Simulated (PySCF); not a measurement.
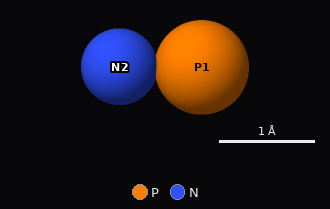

The structure as given in the input (ball-and-stick view, seen at a tilt; atoms are numbered from 1 in the order of the input).

## PN (charge +1): single-point calculation

PN, charge +1, multiplicity 2, computed with UKS-revpbe/minao (PySCF 2.14.0).

Some settings of this run were made unusual or wrong on purpose.

## Input
```python
from pyscf import gto, dft

mol = gto.M(
    atom='P 0 0 0; N 0 0 1.638',
    basis='minao',
    charge=1,
    spin=1,
    unit='bohr',
    symmetry=True,
    verbose=4,
)
mf = dft.UKS(mol, xc='revpbe')
mf.kernel()
mf.dip_moment()
print('orbital energies (hartree):', [e[max(0, n-3):n+3].round(4) for e, n in zip(mf.mo_energy, mol.nelec)])
```

Hardware: 1 CPU thread, shared host.

Run as:
```bash
OMP_NUM_THREADS=1 python input.py
```

## The program's output
```
PySCF version 2.14.0

[INPUT] verbose = 4
[INPUT] num. atoms = 2
[INPUT] num. electrons = 21
[INPUT] charge = 1
[INPUT] spin (= nelec alpha-beta = 2S) = 1
[INPUT] symmetry True subgroup None
[INPUT] Mole.unit = bohr
[INPUT] Symbol           X                Y                Z      unit          X                Y                Z       unit  Magmom
[INPUT]  1 P      0.000000000000   0.000000000000   0.000000000000 AA    0.000000000000   0.000000000000   0.000000000000 Bohr   0.0
[INPUT]  2 N      0.000000000000   0.000000000000   0.866792271487 AA    0.000000000000   0.000000000000   1.638000000000 Bohr   0.0

nuclear repulsion = 64.1025641025641
point group symmetry = Coov
symmetry origin: [0.         0.         0.52118182]
symmetry axis x: [1. 0. 0.]
symmetry axis y: [0. 1. 0.]
symmetry axis z: [0. 0. 1.]
num. orbitals of irrep A1 = 8
num. orbitals of irrep E1x = 3
num. orbitals of irrep E1y = 3
number of shells = 4
number of NR pGTOs = 67
number of NR cGTOs = 14
basis = minao
ecp = {}

******** <class 'pyscf.dft.uks_symm.SymAdaptedUKS'> ********
method = SymAdaptedUKS
initial guess = minao
damping factor = 0
level_shift factor = 0
DIIS = <class 'pyscf.scf.diis.CDIIS'>
diis_start_cycle = 1
diis_space = 8
diis_damp = 0
SCF conv_tol = 1e-09
SCF conv_tol_grad = None
SCF max_cycles = 50
direct_scf = True
direct_scf_tol = 1e-13
number electrons alpha = 11  beta = 10
XC library pyscf.dft.libxc version 7.0.0
    S. Lehtola, C. Steigemann, M. J.T. Oliveira, and M. A.L. Marques.,  SoftwareX 7, 1–5 (2018)
XC functionals = revpbe
    Y. Zhang and W. Yang.,  Phys. Rev. Lett. 80, 890 (1998)
    J. P. Perdew, K. Burke, and M. Ernzerhof.,  Phys. Rev. Lett. 77, 3865 (1996)
    J. P. Perdew, K. Burke, and M. Ernzerhof.,  Phys. Rev. Lett. 78, 1396 (1997)
radial grids:
    Treutler-Ahlrichs [JCP 102, 346 (1995); DOI:10.1063/1.469408] (M4) radial grids

becke partition: Becke, JCP 88, 2547 (1988); DOI:10.1063/1.454033
pruning grids: <function nwchem_prune>
grids dens level: 3
symmetrized grids: True
atomic radii adjust function: <function treutler_atomic_radii_adjust>
small_rho_cutoff = 0
Freeze 0 electrons in irreps []
    21 free electrons in irreps A1 E1x E1y
Set gradient conv threshold to 3.16228e-05
tot grids = 33088
init E= -396.899887962089
alpha HOMO (A1) = -0.363889555020557  LUMO (E1x) = -0.0928824788122954
beta  HOMO (A1) = -0.500760668695636  LUMO (A1) = -0.363889555020557

WARN: HOMO -0.363889555020557 >= LUMO -0.363889555020557

WARN: alpha-A1 HOMO -0.363889555020557 > system LUMO -0.363889555020557

WARN: beta-A1 LUMO -0.363889555020557 < system HOMO -0.363889555020557

cycle= 1 E= -392.780846297777  delta_E= 4.12  |g|= 0.653  |ddm|= 3.75
alpha HOMO (E1x) = -0.240503625168489  LUMO (E1x) = -0.240503625168489
beta  HOMO (E1x) = -0.730157896945045  LUMO (E1x) = -0.215841201997075

WARN: HOMO -0.240503625168489 >= LUMO -0.240503625168489

WARN: alpha-E1y LUMO -0.240503625168489 < system HOMO -0.240503625168489

cycle= 2 E= -391.348447034202  delta_E= 1.43  |g|= 1.35  |ddm|= 4.35
alpha HOMO (A1) = -0.602155805011705  LUMO (E1x) = -0.44360383543896
beta  HOMO (A1) = -0.779016667637908  LUMO (A1) = -0.567743207283518
  HOMO = -0.602155805012  LUMO = -0.567743207284  gap/eV = 0.93641
cycle= 3 E= -393.266547404522  delta_E= -1.92  |g|= 0.144  |ddm|= 3.63
alpha HOMO (A1) = -0.684608984704264  LUMO (E1x) = -0.433855598122806
beta  HOMO (A1) = -0.788044412891698  LUMO (A1) = -0.549678787659609
  HOMO = -0.684608984704  LUMO = -0.54967878766  gap/eV = 3.67164
cycle= 4 E= -393.278478321508  delta_E= -0.0119  |g|= 0.0635  |ddm|= 0.209
alpha HOMO (A1) = -0.702105424126935  LUMO (E1x) = -0.430492310481187
beta  HOMO (A1) = -0.782734774230125  LUMO (A1) = -0.563247814755414
  HOMO = -0.702105424127  LUMO = -0.563247814755  gap/eV = 3.77851
cycle= 5 E= -393.281534887287  delta_E= -0.00306  |g|= 0.00454  |ddm|= 0.152
alpha HOMO (A1) = -0.703824438597  LUMO (E1x) = -0.43049623605871
beta  HOMO (A1) = -0.783764962653533  LUMO (A1) = -0.565647135199404
  HOMO = -0.703824438597  LUMO = -0.565647135199  gap/eV = 3.76000
cycle= 6 E= -393.281551354514  delta_E= -1.65e-05  |g|= 0.000135  |ddm|= 0.0134
alpha HOMO (A1) = -0.703873688853505  LUMO (E1x) = -0.430527606917484
beta  HOMO (A1) = -0.783782030114123  LUMO (A1) = -0.565719961971127
  HOMO = -0.703873688854  LUMO = -0.565719961971  gap/eV = 3.75935
cycle= 7 E= -393.281551375098  delta_E= -2.06e-08  |g|= 4.21e-05  |ddm|= 0.000897
alpha HOMO (A1) = -0.703866595268255  LUMO (E1x) = -0.430520917595352
beta  HOMO (A1) = -0.783776578849525  LUMO (A1) = -0.565700082094434
  HOMO = -0.703866595268  LUMO = -0.565700082094  gap/eV = 3.75970
cycle= 8 E= -393.281551376393  delta_E= -1.3e-09  |g|= 1.51e-05  |ddm|= 0.000141
alpha HOMO (A1) = -0.703864254558356  LUMO (E1x) = -0.430520445577853
beta  HOMO (A1) = -0.783777594189519  LUMO (A1) = -0.565693786619931
  HOMO = -0.703864254558  LUMO = -0.56569378662  gap/eV = 3.75981
cycle= 9 E= -393.281551376581  delta_E= -1.88e-10  |g|= 1.55e-07  |ddm|= 3.93e-05
alpha HOMO (A1) = -0.703864265491299  LUMO (E1x) = -0.430520411702117
beta  HOMO (A1) = -0.783777582640053  LUMO (A1) = -0.565693603274627
  HOMO = -0.703864265491  LUMO = -0.565693603275  gap/eV = 3.75982
Extra cycle  E= -393.281551376581  delta_E= -4.55e-13  |g|= 6.47e-08  |ddm|= 9.32e-07
converged SCF energy = -393.281551376581  <S^2> = 0.75246844  2S+1 = 2.0024669

WARN: System has nonzero charge 1; the dipole moment is origin-dependent.
Location of origin: [0. 0. 0.]

Dipole moment(X, Y, Z, Debye):  0.00000,  0.00000, -1.04599
orbital energies (hartree): [array([-0.9325, -0.8119, -0.7039, -0.4305, -0.4305, -0.0892]), array([-0.9114, -0.9114, -0.7838, -0.5657, -0.4188, -0.4188])]
```

## What the run reported

| quantity | value |
| --- | --- |
| outcome | converged |
| SCF energy | −393.281551 hartree |
| ⟨S²⟩ | 0.752 |
| wall time | 1.3 s |

Some settings of this run were drawn to be unusual or wrong. It converged; results that depend on the unusual settings are not reference values.

Hardware: one thread of Arm Neoverse V1. The machine was shared with other jobs.
